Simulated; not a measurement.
**KBr (Fm-3m):V_Br, thermodynamic levels from a 54-atom cell**

Charge states of V_Br in KBr (Fm-3m), set against the band edges. Model: a cell of 54 host atoms with 1 Br taken out.

Method: place-levels on PBEsol runs: charge-transition levels and formation energies with image-charge correction and potential alignment at the atomic sites; PAW set soft_1.

## Step 1: The structure

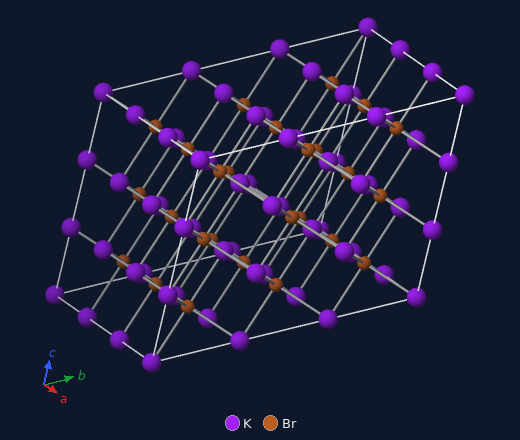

The cell as given, slightly off an axis (potassium purple, bromine orange). Bonds to atoms that aren't drawn are left out. Some periodic images of atoms are drawn too.

The cell holds 53 atoms: 27 K and 26 Br. Its edges and angles: a = 13.895 Å, b = 13.895 Å, c = 13.895 Å, α = 60.0°, β = 60.0°, γ = 60.0°. It derives from KBr (space group Fm-3m). Nearest the centre at fractional (0.500, 0.500, 0.500): K46 at 3.27 Å, K50 at 3.27 Å, K34 at 3.27 Å, K28 at 3.27 Å, K44 at 3.27 Å, K32 at 3.27 Å, Br10 at 4.63 Å, Br22 at 4.63 Å.

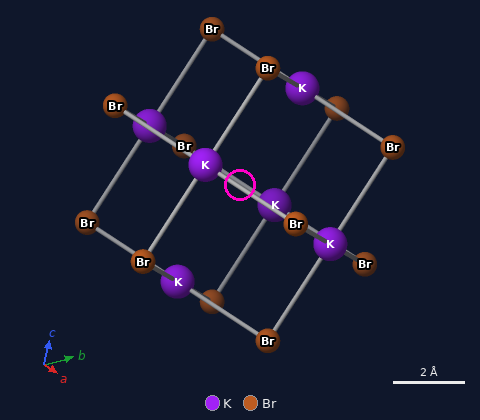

The atoms within 5 Å of the centre. A ring marks the centre wherever it is empty.

Coordinates:

```xyz
53
Lattice="0.0000 9.8249 9.8249 9.8249 0.0000 9.8249 9.8249 9.8249 0.0000" Properties=species:S:1:pos:R:3 pbc="T T T"
K     0.0000    0.0000    0.0000
Br    3.2750    3.2750    3.2750
K     3.2750    3.2750    0.0000
Br    6.5499    6.5499    3.2750
K     6.5499    6.5499    0.0000
Br    9.8249    9.8249    3.2750
K     3.2750    0.0000    3.2750
Br    6.5499    3.2750    6.5499
K     6.5499    3.2750    3.2750
Br    9.8249    6.5499    6.5499
K     9.8249    6.5499    3.2750
Br   13.0999    9.8249    6.5499
K     6.5499    0.0000    6.5499
Br    9.8249    3.2750    9.8249
K     9.8249    3.2750    6.5499
Br   13.0999    6.5499    9.8249
K    13.0999    6.5499    6.5499
Br   16.3748    9.8249    9.8249
K     0.0000    3.2750    3.2750
Br    3.2750    6.5499    6.5499
K     3.2750    6.5499    3.2750
Br    6.5499    9.8249    6.5499
K     6.5499    9.8249    3.2750
Br    9.8249   13.0999    6.5499
K     3.2750    3.2750    6.5499
Br    6.5499    6.5499    9.8249
K     6.5499    6.5499    6.5499
K     9.8249    9.8249    6.5499
Br   13.0999   13.0999    9.8249
K     6.5499    3.2750    9.8249
Br    9.8249    6.5499   13.0999
K     9.8249    6.5499    9.8249
Br   13.0999    9.8249   13.0999
K    13.0999    9.8249    9.8249
Br   16.3748   13.0999   13.0999
K     0.0000    6.5499    6.5499
Br    3.2750    9.8249    9.8249
K     3.2750    9.8249    6.5499
Br    6.5499   13.0999    9.8249
K     6.5499   13.0999    6.5499
Br    9.8249   16.3748    9.8249
K     3.2750    6.5499    9.8249
Br    6.5499    9.8249   13.0999
K     6.5499    9.8249    9.8249
Br    9.8249   13.0999   13.0999
K     9.8249   13.0999    9.8249
Br   13.0999   16.3748   13.0999
K     6.5499    6.5499   13.0999
Br    9.8249    9.8249   16.3748
K     9.8249    9.8249   13.0999
Br   13.0999   13.0999   16.3748
K    13.0999   13.0999   13.0999
Br   16.3748   16.3748   16.3748
```

Screening for the image-charge correction: ε∞ = 2.62, ε0 = 5.31, from a response run on this crystal (DFPT, PBEsol) at that run's own cell.

The cell's shortest repeat is 13.9 Å.

## Step 2: Charge states

A transition level is the Fermi level at which two charge states cost the same, so each charge needs its own total energy, at its own relaxed structure.

Random displacements of about 0.05 Å break the site symmetry at the start, so that the relaxation can reach a distorted minimum if there is one. Forces are taken at one point at (¼, ¼, ¼). The cell holds 1 electron more than the neutral one, with a uniform background that keeps it neutral on the whole.

The sampling was tested on the host first: at the k-points planned (1x1x1 shifted 0.25 0.25 0.25) its energy lies 0.002 eV an atom from the dense-mesh value, under the bound of 0.02 eV set for this test; that bounds the host's error, not the defect's.

One state's input; the others differ in charge, spin, start and seed, and in occupations where the table says so.

qm1.relax/input.yaml reads:

```yaml
crystal:
  lattice:
    - [0.0, 3.27496591, 3.27496591]
    - [3.27496591, 0.0, 3.27496591]
    - [3.27496591, 3.27496591, 0.0]
  atoms:
    - { symbol: K, position: [0.0, 0.0, 0.0] }
    - { symbol: Br, position: [0.5, 0.5, 0.5] }
  supercell: [3, 3, 3]
  defects: [{ vacancy: 27 }]
total_charge: -1
basis:
  ecutwfc: 420
  xc_grid: 2
hamiltonian:
  xc: pbesol
  pseudopotentials: { kind: paw, paw: { folder: soft_1 }, xc_functional: pbe }
kpoints:
  mp_grid: { grid: [1, 1, 1], shift: [0.25, 0.25, 0.25] }
scf:
  occupations: { method: fixed }
  max_iter: 60
output:
  forces: true
  charged_corrections: { epsilon: 2.62, static_epsilon: 5.31 }
relax:
  f_tol: 0.02
  max_steps: 80
  random_displacement: { amplitude: 0.05, seed: 6243 }
checkpoint:
  write: "../qm1.relax.run"
  compress: false
  write_wavefunctions: true
  write_every: 100000
```

Run with:

```bash
dft run input.yaml --threads 4 --pin off --max-ram 15073MiB --backend cpu --events-out ev --progress --plain --runs-dir out
```

Defect states can disperse in a cell of this size, so the energy is taken again at a 2×2×2 shifted mesh, on the relaxed structure.

The run of this state that the levels use, under PBEsol:

qm1.point/input.yaml reads:

```yaml
crystal:
  checkpoint: "../qm1.relax.run"
  host: checkpoint
total_charge: -1
basis:
  ecutwfc: 420
  xc_grid: 2
hamiltonian:
  xc: pbesol
  pseudopotentials: { kind: paw, paw: { folder: soft_1 }, xc_functional: pbe }
kpoints:
  mp_grid: { grid: [2, 2, 2], shift: [0.5, 0.5, 0.5] }
scf:
  occupations: { method: fermi_dirac, width: 0.01 }
  max_iter: 60
output:
  forces: true
  eigenvalues: true
  charged_corrections:
    epsilon: 2.62
    static_epsilon: 5.31
    defect_position: [0.5, 0.5, 0.5]
  eigenstates: { localisation: true }
  populations: true
  band_densities: [{ bands: [v1, v1] }, { bands: [c1, c1] }]
  write_density: true
  write_potential: true
  volumetric_format: npy
  elf: true
checkpoint:
  read: "../qm1.relax.run"
  write: "../qm1.point.run"
  compress: false
  write_wavefunctions: false
  write_every: 100000
```

Relaxations under PBEsol at one point at (¼, ¼, ¼); times on 4 threads of Arm Neoverse V1, shared host:

```tsv
charge	moment (μB)	occupations	outcome	steps	largest displacement against the far atoms (Å)	time
−1	0	fixed	converged	3	0.05	70 s
0	1	fixed	converged	3	0.04	2.3 min
+1	0	fixed	converged	4	0.24	80 s
−1	2	fixed	converged	3	0.01	2.4 min
```

Single points under PBEsol at a 2×2×2 shifted mesh; times on 4 threads of Arm Neoverse V1, shared host:

```tsv
charge	moment (μB)	occupations	outcome	time
−1	0	fermi-dirac	converged	2.8 min
0	1	fermi-dirac	converged	6.4 min
+1	0	fermi-dirac	converged	2.4 min
−1	2	fermi-dirac	converged	6.2 min
```

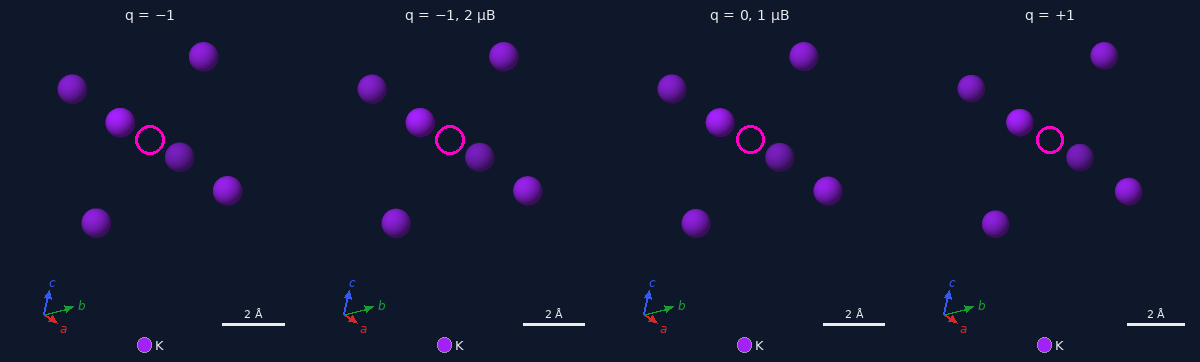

The structures near the centre after relaxation with PBEsol, by charge. A ring marks the centre wherever it is empty. Bonds to atoms that aren't drawn are left out.

Distances (Å) from the ideal centre to the nearest atoms after relaxation with PBEsol:

```tsv
charge	moment (μB)	1.	2.	3.	4.	5.	6.
−1	0	K 3.22	K 3.23	K 3.23	K 3.23	K 3.23	K 3.23
−1	2	K 3.27	K 3.28	K 3.28	K 3.28	K 3.28	K 3.28
0	1	K 3.31	K 3.31	K 3.31	K 3.31	K 3.31	K 3.31
+1	0	K 3.51	K 3.52	K 3.52	K 3.52	K 3.52	K 3.52
```

## Step 3: place-levels, PBEsol

A charged cell interacts with its images and the background, and its potential has another zero than the host's. place-levels removes the first by a point-charge model, screened by the static dielectric constant since the ions have relaxed around the charge, and the second by comparing potentials at atoms far from the defect.

The host is a run of the defect-free crystal in the same cutoffs, grids and k-points, so that basis and sampling errors cancel in part in the differences. The host is run in a cell of 2 atoms on a matching mesh. Its band edges are searched through the zone by a band path, so the gap is smaller than, or equal to, that on the mesh. Chemical potentials are energies per atom of Br (solid Br2 (Cmce)), run with the same functional and cutoff.

levels.point.yaml reads:

```yaml
host:
  run: host.point.run
states: [qm1.point.run, q0_M1.point.run, qp1.point.run, qm1_M2.point.run]
geometry_from:
  qm1.point.run: qm1.relax.run
  q0_M1.point.run: q0_M1.relax.run
  qp1.point.run: qp1.relax.run
  qm1_M2.point.run: qm1_M2.relax.run
chemical_potentials:
  Br:
    energy: -2736.484622
    dataset: "<sha256 of the dataset>"
epsilon: 2.62
static_epsilon: 5.31
vertical:
  - { from: qm1.point.run, to: qm1.point_neutral.run }
  - { from: qp1.point.run, to: qp1.point_neutral.run }
  - { from: qm1_M2.point.run, to: qm1_M2.point_neutral.run }
```

Run with:

```bash
dft place-levels levels.point.yaml -- --threads 4 --pin off --max-ram 15073MiB
```

Numbers of over 12 decimals in the logs are rounded to 6 here.

The log of the run:

```text
[... repeated set-up lines and file paths are left out, and long positions are rounded to six places ...]
(+1/0) 3.663 eV above the valence edge, 0.675 eV under the conduction edge
(0/-1) 4.429 eV above the valence edge (+4.680 eV without the band-filling correction), in the conduction band
formation energy of charge +1: +0.234 eV with the Fermi level at the valence edge
formation energy of charge 0: +3.897 eV with the Fermi level at the valence edge
formation energy of charge -1: +8.326 eV with the Fermi level at the valence edge
vertical -1 to 0: no energy, since no alignment is typed
  the change from vertical[0].from (qm1.point.run) to vertical[0].to (qm1.point_neutral.run): by its potential at epsilon 2.62 it stands at 0.500 0.500 0.500, with an rms radius of about 4.0 Å (2.3 2.3 2.3 Å across the planes of the cell's vectors); [...]
vertical +1 to 0: no energy, since no alignment is typed
  the change from vertical[1].from (qp1.point.run) to vertical[1].to (qp1.point_neutral.run): by its potential at epsilon 2.62 it stands at 0.500 0.500 0.500, with an rms radius of about 2.5 Å (1.5 1.5 1.5 Å across the planes of the cell's vectors); [...]
vertical -1 to 0: no energy, since no alignment is typed
  the change from vertical[2].from (qm1_M2.point.run) to vertical[2].to (qm1_M2.point_neutral.run): by its potential at epsilon 2.62 it is spread over the cell along a vector, with an rms radius of about 9.5 Å (5.5 5.5 5.5 Å across the planes of the cell's [...]
  edges by pbesol, gap 4.338 eV; the host is sampled to repeats of 27.79 Å
  the defect's cells are sampled to repeats of 27.79 Å, like sampling
  charge +1: -112176.3600 eV with its correction of +0.178 eV, at epsilon 5.31, aligned at sites: -0.1382 eV, mean over 21 atomic sites at or beyond 6.95 Å from the defect at [0.5000, 0.5000, 0.5000], with +0.000000 for the charge's moments and without [...]
  charge 0: +0.000 eV for its dipole among its images, +0.000 omitted
  charge -1: -112165.7296 eV with its correction of +0.397 eV, at epsilon 5.31, aligned at sites: -0.0803 eV, mean over 21 atomic sites at or beyond 6.95 Å from the defect at [0.5000, 0.5000, 0.5000], with -0.000000 for the charge's moments and without [...]
  charge -1: states[3] (qm1_M2.point.run) stands 0.431 eV higher, with a moment of 2.00 μB against 0.00
  of states[2] (qp1.point.run): its alignment with the host at atomic sites is doubtful: the cell is too small to show whether the defect's potential has decayed: take a larger one
  of states[1] (q0_M1.point.run): its alignment with the host at atomic sites is doubtful: the cell is too small to show whether the defect's potential has decayed: take a larger one
  of states[0] (qm1.point.run): it parts from the run at its places by a charge that spreads by about 2.3 Å along one vector (2 Å or more is wide), by its potential at epsilon 2.62, taken for that of held ions (one typed too small widens it), where the cell [...]
  of states[3] (qm1_M2.point.run): it parts from the run at its places by a charge that spreads by about 5.5 Å along one vector (2 Å or more is wide), by its potential at epsilon 2.62, taken for that of held ions (one typed too small widens it), where the [...]
  of vertical[0].from (qm1.point.run): it parts from the run at its places by a charge that spreads by about 2.3 Å along one vector (2 Å or more is wide), by its potential at epsilon 2.62, taken for that of held ions (one typed too small widens it), where the [...]
  of vertical[2].from (qm1_M2.point.run): its moments are held at its close (magnetization.spin_locking), by a field of 0.318 eV a Bohr magneton, and its energy and levels are of the state that this holds: a run that lets them go can end lower; [...]
```

Elapsed: 0.47 s, on 4 threads of Arm Neoverse V1, shared host.

Levels between the charges placed, in eV above the valence top:

```tsv
	gap (eV)	(+1/0)	(0/−1)
PBEsol	4.34	3.66	4.43
```

Corrections by state:

```tsv
charge	moment (μB)	image terms and alignment (eV)	band filling (eV)	ε used	over the lowest of its charge, as the program ranks them, band filling apart (eV)
+1	0.0	0.178	-	5.31	0.000
0	1.0	0.000	-	-	0.000
−1	0.0	0.397	-0.251	5.31	0.000
−1	2.0	0.346	-	5.31	0.431
```

The charged structures listed were also run neutral, and place-levels reads from each pair, by the potential or the spins, how wide the charge is by which they differ; that can be the carrier of either run.

```tsv
charge	rms radius (Å)	spread where it is widest against the cell (Å)	wide from (Å)	reading
+1	2.5	1.45	1.96	narrow
−1	4.0	2.33	1.96	wide
```

The neutral runs of these pairs need not share the spin of the lowest neutral state, and very wide values only mean spread over the cell.

From the program's caveats on the states, each cut to its opening words:

- charge +1, 0 (1 μB), −1, −1 (2 μB): its alignment with the host at atomic sites is doubtful: the cell is too small to show whether the defect's potential has decayed: take a larger one
- charge −1: it parts from the run at its places by a charge that spreads by about 2.3 Å along one vector (2 Å or more is wide), by its potential at epsilon 2.62, taken for [...]
- charge −1: a band-filling correction moves a carrier to the host's band edge, which changes its energy by -0.251 eV
- charge −1 (2 μB): it parts from the run at its places by a charge that spreads by about 5.5 Å along one vector (2 Å or more is wide), by its potential at epsilon 2.62, taken for [...]
- charge −1 (2 μB): its moments are held at its close (magnetization.spin_locking), by a field of 0.318 eV a Bohr magneton, and its energy and levels are of the state that this [...]

The host's formation energy from the elements is -1.741 eV per atom; it sets how far the chemical potentials can move.

Limit set by the element alone; other compounds of these elements are not counted. Chemical potentials from the elements' reference states: Br 0.00 eV, K -3.48 eV. Formation energies (Br-rich), with the Fermi level at the valence top and at the conduction bottom (gap 4.34 eV):

```tsv
charge	at valence top (eV)	at conduction bottom (eV)	correction included (eV)
+1	0.23	4.57	0.18
0	3.90	3.90	0.00
−1	8.33	3.99	0.15
```

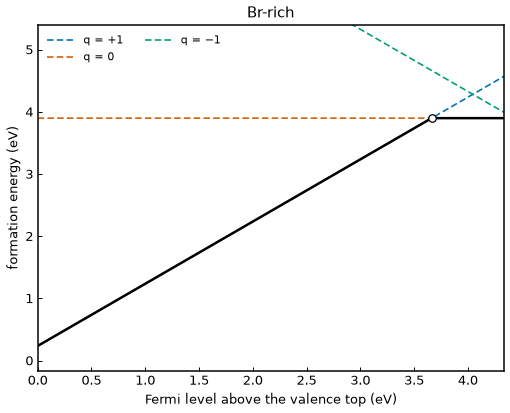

Formation energy against Fermi level; the thick line follows the lowest charge state and circles mark the transition levels.

Limit set by the element alone; other compounds of these elements are not counted. Chemical potentials from the elements' reference states: K 0.00 eV, Br -3.48 eV. Formation energies (K-rich), with the Fermi level at the valence top and at the conduction bottom (gap 4.34 eV):

```tsv
charge	at valence top (eV)	at conduction bottom (eV)	correction included (eV)
+1	-3.25	1.09	0.18
0	0.42	0.42	0.00
−1	4.84	0.51	0.15
```

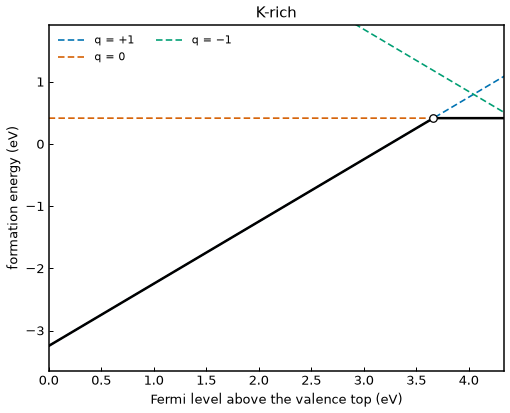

Formation energy against Fermi level; the thick line follows the lowest charge state and circles mark the transition levels.

Charge transition levels, in eV, zero at the valence-band top of the host:

```tsv
	conduction bottom	valence top
V_Br	4.34	0.00
```

```tsv
	level	energy (eV)
V_Br	(+1/0)	3.66
V_Br	(0/−1)	4.43
```

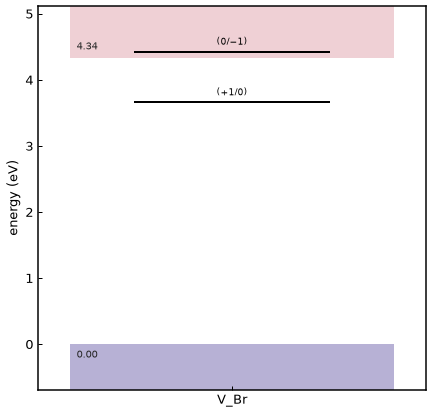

Charge transition levels. Shaded: valence and conduction bands.

## Step 4: Effect of the sampling

The relaxations' own energies give the levels at their sampling, for comparison.

levels.relax_mesh.yaml reads:

```yaml
host:
  run: host.relax.run
states: [qm1.relax.run, q0_M1.relax.run, qp1.relax.run, qm1_M2.relax.run]
chemical_potentials:
  Br:
    energy: -2736.484622
    dataset: "<sha256 of the dataset>"
```

Run with:

```bash
dft place-levels levels.relax_mesh.yaml -- --threads 4 --pin off --max-ram 15073MiB
```

The log of the run:

```text
(+1/0) 3.591 eV above the valence edge, 0.746 eV under the conduction edge
(0/-1) 4.429 eV above the valence edge, in the conduction band
formation energy of charge +1: +0.229 eV with the Fermi level at the valence edge
formation energy of charge 0: +3.820 eV with the Fermi level at the valence edge
formation energy of charge -1: +8.248 eV with the Fermi level at the valence edge
  edges by pbesol, gap 4.336 eV; the host is sampled to repeats of 13.89 Å
[... the lines on each state left out ...]
```

Wall time 0.14 s (4 threads).

Levels between neighbouring charges, in eV above the valence top:

```tsv
	gap (eV)	(+1/0)	(0/−1)
one point at (¼, ¼, ¼)	4.34	3.59	4.43
a 2×2×2 shifted mesh	4.34	3.66	4.43
```

Going from one point at (¼, ¼, ¼) to a 2×2×2 shifted mesh moves the levels that carry no band-filling term by up to 0.07 eV and formation energies against the elements by up to 0.08 eV; band-filling terms, which differ between samplings, are in these energies.

## Step 5: Outcome

```json
{
  "gap of the host": "4.34 eV (PBEsol)",
  "level (plus 1/0)": "3.66 eV above the valence top",
  "level (0/minus 1)": "4.43 eV above the valence top, past the conduction bottom (4.68 eV above the valence top without the band-filling term)",
  "lowest of the charges placed, just above the valence top (0.02 eV)": "+1",
  "lowest of the charges placed, just below the conduction bottom (0.02 eV)": "0",
  "lowest formation energy at mid-gap of the charges run, Br-rich": "2.40 eV",
  "lowest formation energy at mid-gap of the charges run, K-rich": "-1.08 eV"
}
```

In words: Of the charges placed (−1, 0 and +1), the lowest changes at 3.66 eV (+1/0) above the valence top, in a gap of 4.34 eV. Charges above +1 were not placed, so these runs say nothing of levels that involve them. States placed: +1 at 0 μB; 0 at 1 μB; −1 at 0 μB and 2 μB. Other spin states or structures, where not listed, weren't placed. The program finds carriers beyond a band edge of the host and adds a band-filling term at charge −1 (-0.25 eV); steps to such a charge show no bound level, and a defect level inside a band would be read the same way. Going from one point at (¼, ¼, ¼) to a 2×2×2 shifted mesh moves the levels that carry no band-filling term by up to 0.07 eV and formation energies against the elements by up to 0.08 eV; band-filling terms, which differ between samplings, are in these energies. The program doubts the alignment of potentials for at least one state, a sign that the cell is small. Keep in mind: PBEsol makes the gap too small and tends to spread out bound carriers.

[Logs are printed without paths, hosts, clocks, repeated set-up lines and the standing remarks that a program may print on its own settings, such as how far it seeks lower states.]

[Hosts, paths, dates, database ids (printed as entryN), source tags and the programs' standing remarks are cut or masked in the printed files.]

[Where a table of states has a column of steps, it counts the stored structures, which are thinned; the runs took as many ionic steps or more.]

[A defect's name tells the site on which it was built; relaxed atoms can leave that site.]

[For some hosts the program warned that the k-mesh of the response run may be too coarse for force constants and the static dielectric constant; such warnings are not shown here.]
